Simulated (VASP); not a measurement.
# TiPt3: structure and properties in VASP, part 3 of 4

Aim: relax TiPt3, then compute properties on the relaxed cell. The start is a cell from a database of measured crystal structures.

VASP 6.6.1, plane waves and PAW; the level of theory is named at each step.

So far. Step 3 (Second relaxation): It ends with forces that vanish by symmetry and a pressure of -0.03 GPa. The volume moved by only 0.14 %, so the volume is settled. Step 4 (Density, ELF and potential (vdW-DF2)): In this run the pressure is 0.05 GPa, small enough to go on. The relaxed cell has a = 4.062 Å (conventional setting).

The database entry behind the starting cell is an old determination (1943), so it need not match the best structure at ambient conditions.

## Step 5: Band structure (vdW-DF2)

Level of this step: vdW-DF2; plane waves and PAW (Pt, Ti_sv) (VASP).

The mesh alone shows little of the dispersion and can miss band extrema, so KPOINTS_OPT adds a path through the symmetry points after the self-consistent cycle.

File INCAR:

```
SYSTEM = TiPt3
PREC = Accurate
ENCUT = 400
EDIFF = 1E-06
NELM = 100
ISMEAR = 1
SIGMA = 0.2
LREAL = .FALSE.
ALGO = Normal
GGA = ML
AGGAC = 0
LUSE_VDW = .TRUE.
ZAB_VDW = -1.8867
LASPH = .TRUE.
NBANDS = 35
LORBIT = 11
LWAVE = .FALSE.
LCHARG = .FALSE.
KPAR = 2
```

File POSCAR:

```
TiPt3
1.0
    4.0616051556      0.0000000000      0.0000000000
    0.0000000000      4.0616051556      0.0000000000
    0.0000000000      0.0000000000      4.0616051556
Pt Ti
3 1
Direct
    0.5000000000      0.5000000000      0.0000000000
    0.5000000000      0.0000000000      0.5000000000
    0.0000000000      0.5000000000      0.5000000000
    0.0000000000      0.0000000000      0.0000000000
```

File KPOINTS:

```
Automatic mesh
0
Gamma
6 6 6
0 0 0
```

File KPOINTS_OPT:

```
Line mode
16
Line-mode
Reciprocal
  0.00000000   0.00000000   0.00000000 GAMMA
  0.00000000   0.50000000   0.00000000 X

  0.00000000   0.50000000   0.00000000 X
  0.50000000   0.50000000   0.00000000 M

  0.50000000   0.50000000   0.00000000 M
  0.00000000   0.00000000   0.00000000 GAMMA

  0.00000000   0.00000000   0.00000000 GAMMA
  0.50000000   0.50000000   0.50000000 R

  0.50000000   0.50000000   0.50000000 R
  0.00000000   0.50000000   0.00000000 X

  0.50000000   0.50000000   0.00000000 M
  0.50000000   0.50000000   0.50000000 R
```

Potentials, in the order of the species: Pt and Ti_sv (PBE family, release 64).

The run is started by

```bash
$ mpirun -np 2 vasp_std
```

Output:

```text
[... set-up lines as in an earlier step ...]
 entering main loop
       N       E                     dE             d eps       ncg     rms          rms(c)
DAV:   1     0.326156093291E+03    0.32616E+03   -0.16958E+04  1400   0.104E+03
DAV:   2     0.187463457282E+01   -0.32428E+03   -0.30312E+03  1433   0.299E+02
DAV:   3    -0.177336806677E+02   -0.19608E+02   -0.18854E+02  1687   0.753E+01
DAV:   4    -0.183380182567E+02   -0.60434E+00   -0.60094E+00  1703   0.120E+01
DAV:   5    -0.183569147638E+02   -0.18897E-01   -0.18884E-01  1646   0.222E+00    0.162E+01
DAV:   6    -0.181475489875E+02    0.20937E+00   -0.13024E+01  1507   0.237E+01    0.202E+01
DAV:   7    -0.161818066987E+02    0.19657E+01   -0.31477E+01  1537   0.282E+01    0.840E+00
DAV:   8    -0.154522711071E+02    0.72954E+00   -0.74890E-01  1506   0.628E+00    0.381E+00
DAV:   9    -0.153627772412E+02    0.89494E-01   -0.81335E-01  1919   0.401E+00    0.200E+00
DAV:  10    -0.153296824337E+02    0.33095E-01   -0.13468E-01  1610   0.222E+00    0.340E-01
DAV:  11    -0.153326814128E+02   -0.29990E-02   -0.77464E-03  1669   0.498E-01    0.468E-01
DAV:  12    -0.153305590793E+02    0.21223E-02   -0.73453E-03  1663   0.437E-01    0.520E-02
DAV:  13    -0.153305479649E+02    0.11114E-04   -0.17852E-04  1642   0.807E-02    0.955E-03
DAV:  14    -0.153305503972E+02   -0.24323E-05   -0.82312E-06  1680   0.173E-02    0.450E-03
DAV:  15    -0.153305505486E+02   -0.15143E-06   -0.13699E-06  1274   0.894E-03
   1 F= -.15330551E+02 E0= -.15337209E+02  d E =0.199741E-01
 Start KPOINTS_OPT (optional k-point list driver)
k-point batch [1-20\96]
       N       E                     dE             ncg
DAV:   1     0.635742153760E+04   -0.42722E+04     1400
DAV:   2    -0.264004863122E+02   -0.63838E+04     1435
DAV:   3    -0.410475232515E+03   -0.38407E+03     1660
DAV:   4    -0.421979514650E+03   -0.11504E+02     1693
DAV:   5    -0.422252828956E+03   -0.27331E+00     1595
DAV:   6    -0.422261032802E+03   -0.82038E-02     1688
DAV:   7    -0.422261319114E+03   -0.28631E-03     1680
DAV:   8    -0.422261330487E+03   -0.11373E-04     1555
DAV:   9    -0.422261330953E+03   -0.46644E-06     1176
[...]
k-point batch [81-96\96]
       N       E                     dE             ncg
DAV:   1     0.875891799256E+04   -0.16244E+05     1120
DAV:   2     0.366815197538E+04   -0.50908E+04     1180
DAV:   3     0.337240332438E+04   -0.29575E+03     1391
DAV:   4     0.336376140703E+04   -0.86419E+01     1308
DAV:   5     0.336354621161E+04   -0.21520E+00     1324
DAV:   6     0.336353957773E+04   -0.66339E-02     1350
DAV:   7     0.336353932852E+04   -0.24920E-03     1358
DAV:   8     0.336353931797E+04   -0.10553E-04     1214
DAV:   9     0.336353931749E+04   -0.47955E-06      964
```

It took 51 s on 2 MPI ranks of Intel Xeon Platinum 8488C (Sapphire Rapids), shared host; peak memory 0.67 GiB.

OUTCAR, selected parts (step 5):

```text
   k-points           NKPTS =     20   k-points in BZ     NKDIM =     20   number of bands    NBANDS=     35

   NELECT =      42.0000    total number of electrons

 E-fermi :  10.0352

 k-point     1 :       0.0000    0.0000    0.0000
  band No.  band energies     occupation
    ...
     16       8.5227      2.00000
     17       9.4626      2.00039
     18       9.9585      1.59924
     19       9.9585      1.59924
     20       9.9585      1.59922
     21      11.0870     -0.00000
     22      11.0870     -0.00000
     23      11.5609     -0.00000
     24      11.5609     -0.00000
     25      11.5609     -0.00000
    ...

Total vdW correction in eV:      5.7640262

  Total        0.0134979      0.0134979      0.0134979      0.0000000      0.0000000      0.0000000
  in kB        0.3227626      0.3227626      0.3227626      0.0000000      0.0000000      0.0000000
  external PRESSURE =       0.3227626 kB  Pullay stress =       0.0000000 kB

  FREE ENERGIE OF THE ION-ELECTRON SYSTEM (eV)
  ---------------------------------------------------
  free  energy   TOTEN  =       -15.3305505486 eV

  energy  without entropy=      -15.3505246786  energy(sigma->0) =      -15.33720859

Total vdW correction in eV:      5.7639928

[... 9 parts as in an earlier step ...]

[... 8 further parts left out ...]
```

Spin-orbit coupling is off here; with elements this heavy it splits and shifts levels by tenths of an eV or more.

This step gave:

| Property | Result |
| --- | --- |
| bands | 35 |
| pressure | 0.03228 GPa |

Electronic bands along the path, in eV, zero at the Fermi level; # counts the bands kept:

```csv
point,#14,#15,#16,#17,#18,#19,#20,#21
Γ,-0.08,-0.08,-0.08,1.05,1.05,1.53,1.53,1.53
X,-2.28,-2.23,-1.26,-0.22,-0.22,-0.07,0.38,0.57
M,-2.64,-2.01,-1.91,-1.90,0.10,0.10,0.28,1.20
Γ,-0.08,-0.08,-0.08,1.05,1.05,1.53,1.53,1.53
R,-0.49,-0.49,-0.19,-0.15,-0.15,-0.15,0.86,0.86
X,-2.28,-2.23,-1.26,-0.22,-0.22,-0.07,0.38,0.57
jump to M,-2.64,-2.01,-1.91,-1.90,0.10,0.10,0.28,1.20
R,-0.49,-0.49,-0.19,-0.15,-0.15,-0.15,0.86,0.86
```

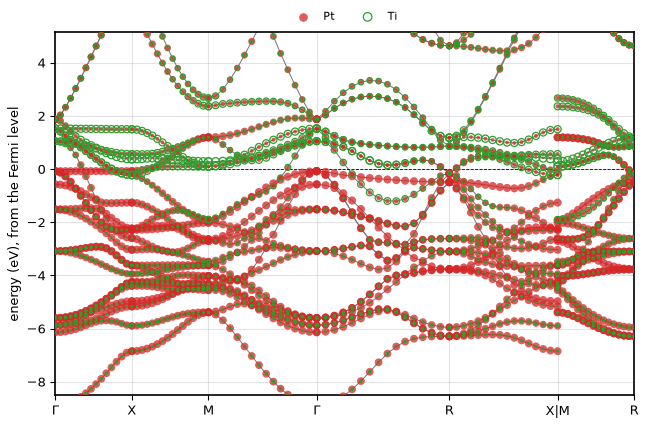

Electronic bands along the path; dots are coloured as in the legend, and their area grows with the weight.

There is no gap at this level.

## Step 6: Density of states (vdW-DF2)

Here the states are counted by energy and projected on the atoms. The mesh is finer than in the run before.

Changes to INCAR since step 5:

```diff
@@ -5,3 +5,3 @@
 NELM = 100
-ISMEAR = 1
+ISMEAR = -5
 SIGMA = 0.2
@@ -19 +19,2 @@
 KPAR = 2
+NEDOS = 2001
```

POSCAR is that of step 5.

File KPOINTS:

```
Automatic mesh
0
Gamma
8 8 8
0 0 0
```

The run is started by

```bash
$ mpirun -np 2 vasp_std
```

Output:

```text
[... set-up lines as in an earlier step ...]
 entering main loop
       N       E                     dE             d eps       ncg     rms          rms(c)
DAV:   1     0.321654197366E+03    0.32165E+03   -0.17126E+04  2450   0.105E+03
DAV:   2     0.940129407154E+00   -0.32071E+03   -0.29965E+03  2549   0.295E+02
DAV:   3    -0.177812674755E+02   -0.18721E+02   -0.18096E+02  2938   0.736E+01
DAV:   4    -0.183378979154E+02   -0.55663E+00   -0.55365E+00  2963   0.118E+01
DAV:   5    -0.183536175269E+02   -0.15720E-01   -0.15725E-01  2941   0.201E+00    0.162E+01
DAV:   6    -0.181955714651E+02    0.15805E+00   -0.13057E+01  2590   0.238E+01    0.204E+01
DAV:   7    -0.161805576569E+02    0.20150E+01   -0.33702E+01  2621   0.285E+01    0.844E+00
DAV:   8    -0.154629833750E+02    0.71757E+00   -0.74747E-01  2633   0.632E+00    0.376E+00
DAV:   9    -0.153703991582E+02    0.92584E-01   -0.80626E-01  3307   0.386E+00    0.161E+00
DAV:  10    -0.153477407585E+02    0.22658E-01   -0.97311E-02  2793   0.181E+00    0.361E-01
DAV:  11    -0.153499877939E+02   -0.22470E-02   -0.30435E-03  2752   0.316E-01    0.429E-01
DAV:  12    -0.153477753244E+02    0.22125E-02   -0.67596E-03  2955   0.406E-01    0.264E-02
DAV:  13    -0.153477850634E+02   -0.97390E-05   -0.10393E-04  2830   0.597E-02    0.159E-02
DAV:  14    -0.153477760047E+02    0.90587E-05   -0.24478E-05  2908   0.271E-02    0.676E-03
DAV:  15    -0.153477775267E+02   -0.15220E-05   -0.25287E-06  2503   0.124E-02    0.223E-03
DAV:  16    -0.153477780641E+02   -0.53738E-06   -0.17140E-07  1512   0.256E-03
   1 F= -.15347778E+02 E0= -.15347778E+02  d E =0.000000E+00
 -----------------------------------------------------------------------------
|                                                                             |
|           W    W    AA    RRRRR   N    N  II  N    N   GGGG   !!!           |
|           W    W   A  A   R    R  NN   N  II  NN   N  G    G  !!!           |
|           W    W  A    A  R    R  N N  N  II  N N  N  G       !!!           |
|           W WW W  AAAAAA  RRRRR   N  N N  II  N  N N  G  GGG   !            |
|           WW  WW  A    A  R   R   N   NN  II  N   NN  G    G                |
|           W    W  A    A  R    R  N    N  II  N    N   GGGG   !!!           |
|                                                                             |
|     Tetrahedron method does not include variations of the Fermi             |
|     occupations, so forces and stress will be inaccurate. We suggest        |
|     using a different smearing scheme ISMEAR = 1 or 2 for metals in         |
|     relaxations.                                                            |
|                                                                             |
 -----------------------------------------------------------------------------
```

Elapsed: 39 s, on 2 MPI ranks; peak memory 0.68 GiB; 73 s of CPU time.

From OUTCAR (step 6):

```text
   k-points           NKPTS =     35   k-points in BZ     NKDIM =     35   number of bands    NBANDS=     35

   NELECT =      42.0000    total number of electrons

 E-fermi :  10.0473

 k-point     1 :       0.0000    0.0000    0.0000
  band No.  band energies     occupation
    ...
     16       8.5282      2.00000
     17       9.4665      2.00000
     18       9.9649      2.00000
     19       9.9649      2.00000
     20       9.9649      2.00000
     21      11.0831     -0.03235
     22      11.0831      0.00000
     23      11.5616      0.00000
     24      11.5616      0.00000
     25      11.5616      0.00000
    ...

Total vdW correction in eV:      5.7655005

  Total        0.0505220      0.0505220      0.0505220      0.0000000      0.0000000     -0.0000000
  in kB        1.2080872      1.2080872      1.2080872      0.0000000      0.0000000     -0.0000000
  external PRESSURE =       1.2080872 kB  Pullay stress =       0.0000000 kB

  FREE ENERGIE OF THE ION-ELECTRON SYSTEM (eV)
  ---------------------------------------------------
  free  energy   TOTEN  =       -15.3477780641 eV

  energy  without entropy=      -15.3477780641  energy(sigma->0) =      -15.34777806

Total vdW correction in eV:      5.7654876

[... 7 parts as in an earlier step ...]

[... 10 further parts left out ...]
```

With tetrahedra the forces and stress of a metal are not exact derivatives of the energy.

Numbers from this step:

```yaml
scf_cycles: 16
irreducible_k_points: 35
free_energy_toten: -15.35 eV
fermi_energy: 10.05 eV
pressure: 0.1208 GPa
dos_at_the_fermi_level: 1.595 states/eV/cell
```

The density of states has structure finer than the step of the table below, so its rows give means over 1 eV, whole bins alone (the curve runs from -12.0 to 1.16 eV). Peaks (eV: height): total -2.9: 11.3, 0.2: 12.1, 0.3: 14.3, 0.8: 16.7; Pt d -3.8: 7.04, -2.9: 9.13, -2.3: 7.09, -2.2: 8.70; Ti d 0.2: 7.91, 0.3: 9.23, 0.8: 7.99; Pt s -6.2: 0.769, -5.6: 1.04, -3.4: 0.198, 0.8: 0.638.

States under -12.0 eV and over 1.2 eV are left out. Table of density of states by energy, zero at the Fermi level; means over each step; values in states/eV/cell:

```csv
energy (eV),total,Pt d,Ti d,Pt s
-10,0,0,0,0
-9,0.0384,2.2e-4,0,0.0238
-8,0.333,0.00896,3.7e-4,0.194
-7,0.834,0.102,0.00558,0.422
-6,2.74,1.30,0.0912,0.628
-5,6.49,4.69,0.219,0.347
-4,6.29,4.90,0.205,0.0967
-3,7.26,5.65,0.435,0.160
-2,5.95,4.75,0.340,0.0848
-1,3.63,2.47,0.412,0.0550
0,4.72,1.37,2.68,0.0365
```

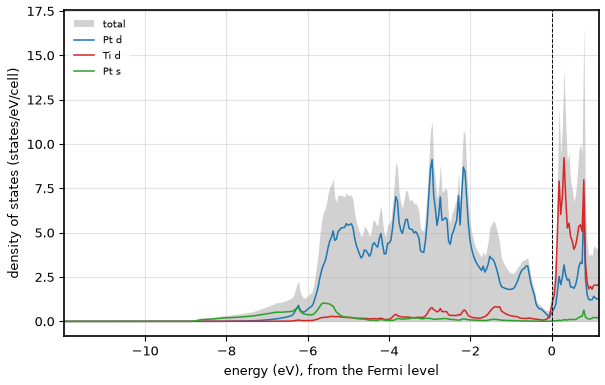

Density of states, plotted against energy.

The finer mesh and the other smearing move the Fermi level by +0.01 eV from the 6×6×6 run, a small shift, which tests the Fermi level alone. Of the states within 0.3 eV of the Fermi level, the largest shares in the PAW spheres are Ti d 59 % and Pt d 26 %. The rest lies in smaller channels or between the spheres.

## Step 7: Bands along the symmetry lines (vdW-DF2 + SOC)

This step: vdW-DF2, spin-orbit coupling; plane waves and PAW (Pt, Ti_sv) (VASP 6.6.1).

The mesh alone shows little of the dispersion and can miss band extrema, so KPOINTS_OPT adds a path through the symmetry points after the self-consistent cycle. Spin-orbit coupling needs spinors and the noncollinear program, where each band holds one electron.

Changes to INCAR since step 6:

```diff
@@ -5,3 +5,3 @@
 NELM = 100
-ISMEAR = -5
+ISMEAR = 1
 SIGMA = 0.2
@@ -14,3 +14,8 @@
 LASPH = .TRUE.
-NBANDS = 35
+LNONCOLLINEAR = .TRUE.
+MAGMOM = 0 0 0 0 0 0 0 0 0 0 0 0
+NBANDS = 54
+GGA_COMPAT = .FALSE.
+LSORBIT = .TRUE.
+LMAXMIX = 4
 LORBIT = 11
@@ -19,2 +24 @@
 KPAR = 2
-NEDOS = 2001
```

POSCAR is that of step 6.

File KPOINTS:

```
Automatic mesh
0
Gamma
5 5 5
0 0 0
```

KPOINTS_OPT is that of step 5.

The run is started by

```bash
$ mpirun -np 2 vasp_ncl
```

Output:

```text
[... set-up lines as in an earlier step ...]
 entering main loop
       N       E                     dE             d eps       ncg     rms          rms(c)
DAV:   1     0.380862480446E+03    0.38086E+03   -0.17463E+04  1080   0.138E+03
DAV:   2     0.197729134451E+02   -0.36109E+03   -0.34309E+03  1126   0.392E+02
DAV:   3    -0.167407923175E+02   -0.36514E+02   -0.34042E+02  1578   0.112E+02
DAV:   4    -0.192361081142E+02   -0.24953E+01   -0.24739E+01  1504   0.276E+01
DAV:   5    -0.193567677929E+02   -0.12066E+00   -0.12061E+00  1452   0.499E+00    0.180E+01
DAV:   6    -0.191223895123E+02    0.23438E+00   -0.20364E+01  1578   0.310E+01    0.206E+01
DAV:   7    -0.172581857414E+02    0.18642E+01   -0.30623E+01  1534   0.383E+01    0.952E+00
DAV:   8    -0.165858270649E+02    0.67236E+00   -0.73486E-01  1340   0.772E+00    0.488E+00
DAV:   9    -0.163948539464E+02    0.19097E+00   -0.25397E-01  1606   0.388E+00    0.194E+00
DAV:  10    -0.164145872035E+02   -0.19733E-01   -0.15329E-01  1682   0.224E+00    0.152E+00
DAV:  11    -0.163946597060E+02    0.19927E-01   -0.55801E-02  1422   0.180E+00    0.262E-01
DAV:  12    -0.163953389862E+02   -0.67928E-03   -0.12837E-03  1254   0.274E-01    0.251E-01
DAV:  13    -0.163948427330E+02    0.49625E-03   -0.83148E-04  1564   0.208E-01    0.624E-02
DAV:  14    -0.163948307855E+02    0.11948E-04   -0.15631E-04  1546   0.849E-02    0.273E-02
DAV:  15    -0.163948300678E+02    0.71765E-06   -0.22516E-05  1226   0.413E-02    0.583E-03
DAV:  16    -0.163948307837E+02   -0.71581E-06   -0.14919E-06   938   0.939E-03
   1 F= -.16394831E+02 E0= -.16400785E+02  d E =0.178633E-01  mag=    -0.0000    -0.0000     0.0000
 Start KPOINTS_OPT (optional k-point list driver)
k-point batch [1-10\96]
       N       E                     dE             ncg
DAV:   1     0.369556383596E+04    0.26642E+04     1080
DAV:   2     0.176900256435E+03   -0.35187E+04     1152
DAV:   3    -0.159050325883E+03   -0.33595E+03     1490
DAV:   4    -0.186310626880E+03   -0.27260E+02     1596
DAV:   5    -0.187553250760E+03   -0.12426E+01     1548
DAV:   6    -0.187583007513E+03   -0.29757E-01     1466
DAV:   7    -0.187584284450E+03   -0.12769E-02     1534
DAV:   8    -0.187584304728E+03   -0.20278E-04     1422
DAV:   9    -0.187584305711E+03   -0.98340E-06      916
[...]
k-point batch [91-96\96]
       N       E                     dE             ncg
DAV:   1     0.736657784703E+04   -0.59577E+04      648
DAV:   2     0.534112438946E+04   -0.20255E+04      678
DAV:   3     0.514028604156E+04   -0.20084E+03     1136
DAV:   4     0.512838214606E+04   -0.11904E+02      918
DAV:   5     0.512777698150E+04   -0.60516E+00      986
DAV:   6     0.512776773921E+04   -0.92423E-02      900
DAV:   7     0.512776739237E+04   -0.34684E-03      946
DAV:   8     0.512776737436E+04   -0.18004E-04      920
DAV:   9     0.512776737401E+04   -0.35534E-06      610
```

Wall time 2.6 min (2 MPI ranks); peak memory 0.9 GiB.

From OUTCAR (step 7):

```text
   k-points           NKPTS =     10   k-points in BZ     NKDIM =     10   number of bands    NBANDS=     54

   NELECT =      42.0000    total number of electrons

 E-fermi :  10.0740

 k-point     1 :       0.0000    0.0000    0.0000
  band No.  band energies     occupation
    ...
     36       9.5939      1.00179
     37      10.0189      0.72337
     38      10.0189      0.72337
     39      10.0189      0.72336
     40      10.0189      0.72336
     41      11.2219     -0.00000
     42      11.2219     -0.00000
     43      11.2219     -0.00000
     44      11.2219     -0.00000
     45      11.5686     -0.00000
    ...

Total vdW correction in eV:      5.7560723

  Total        0.0143970      0.0143970      0.0143970      0.0000000      0.0000000     -0.0000000
  in kB        0.3442611      0.3442611      0.3442611      0.0000000      0.0000000     -0.0000000
  external PRESSURE =       0.3442611 kB  Pullay stress =       0.0000000 kB

  FREE ENERGIE OF THE ION-ELECTRON SYSTEM (eV)
  ---------------------------------------------------
  free  energy   TOTEN  =       -16.3948307837 eV

  energy  without entropy=      -16.4126940348  energy(sigma->0) =      -16.40078520

Total vdW correction in eV:      5.7561041

 Spin-Orbit-Coupling matrix elements
 Ion:    1  E_soc:     -0.7074175
 Ion:    2  E_soc:     -0.7074175
 Ion:    3  E_soc:     -0.7074175
 Ion:    4  E_soc:     -0.0135243

 magnetization (x)
# of ion       s       p       d       tot
------------------------------------------
    1       -0.000   0.000   0.000   0.000
    2       -0.000   0.000  -0.000  -0.000
    3        0.000   0.000   0.000   0.000
    4       -0.000   0.000   0.000   0.000
--------------------------------------------------
tot         -0.000   0.000   0.000   0.000

 magnetization (y)
# of ion       s       p       d       tot
------------------------------------------
    1        0.000   0.000   0.000   0.000
    2       -0.000  -0.000   0.000   0.000
    3       -0.000  -0.000   0.000  -0.000
    4        0.000   0.000   0.000   0.000
--------------------------------------------------
tot          0.000   0.000   0.000   0.000

 magnetization (z)
# of ion       s       p       d       tot
------------------------------------------
    1        0.000   0.000  -0.000   0.000
    2        0.000  -0.000   0.000  -0.000
    3       -0.000  -0.000  -0.000  -0.000
    4        0.000   0.000  -0.000  -0.000
--------------------------------------------------
tot          0.000  -0.000  -0.000  -0.000

[... 7 parts as in an earlier step ...]

[... 10 further parts left out ...]
```

This step gave:

| Quantity | Value |
| --- | --- |
| bands | 54 |
| irreducible k-points | 10 |
| free energy (TOTEN) | -16.39 eV |
| energy at zero smearing | -16.40 eV |
| Fermi energy | 10.07 eV |
| pressure | 0.03443 GPa |

On-site spin-orbit energy by atom:

```csv
atom,on-site spin-orbit energy (eV)
Pt1,-0.707
Pt2,-0.707
Pt3,-0.707
Ti4,-0.014
```

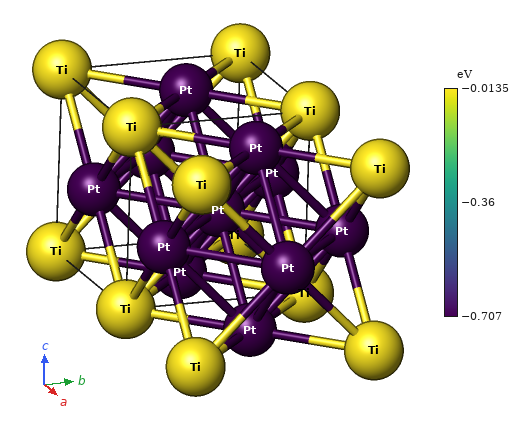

Atoms coloured by on-site spin-orbit energy. 2×1×1 cells are drawn. Some periodic images of atoms are drawn too.

The electronic bands at the labelled points (eV, zero at the Fermi level; # counts the bands kept):

```csv
point,#31,#32,#33,#34,#35,#36,#37,#38
Γ,-0.06,-0.06,1.15,1.15,1.15,1.15,1.49,1.49
X,-1.12,-1.12,-0.21,-0.21,-0.17,-0.17,-0.10,-0.10
M,-1.85,-1.85,-1.80,-1.80,0.09,0.09,0.17,0.17
Γ,-0.06,-0.06,1.15,1.15,1.15,1.15,1.49,1.49
R,-0.35,-0.35,-0.34,-0.34,-0.34,-0.34,0.23,0.23
X,-1.12,-1.12,-0.21,-0.21,-0.17,-0.17,-0.10,-0.10
jump to M,-1.85,-1.85,-1.80,-1.80,0.09,0.09,0.17,0.17
R,-0.35,-0.35,-0.34,-0.34,-0.34,-0.34,0.23,0.23
```

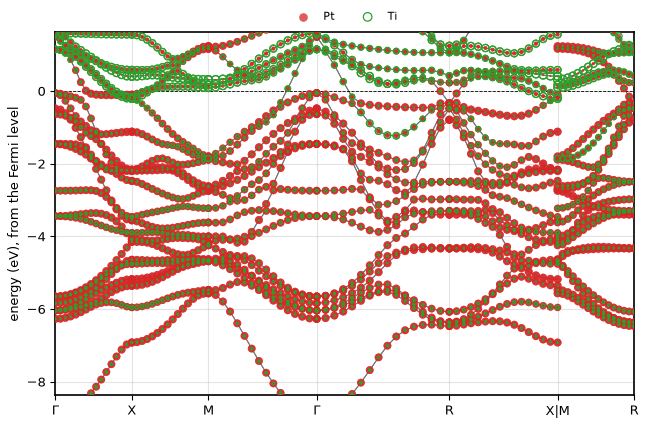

Electronic bands along the path; dots are coloured as in the legend, and their area grows with the weight.

There is no gap at this level.

[end of part 3 of 4]

[Lines on the potential files, build, host, timing and source positions are cut from VASP's logs without a mark.]

[Logs are printed without paths, hosts, clocks, repeated set-up lines and the standing remarks that a program may print on its own settings, such as how far it seeks lower states.]

[Hosts, paths, dates, database ids (printed as entryN), source tags and the programs' standing remarks are cut or masked in the printed files.]

[A measured line is paired with the nearest computed mode of its activity, which favours agreement.]

[In band tables of VASP the shares of atoms and orbitals are scaled to a sum of 1 inside the atoms' spheres.]
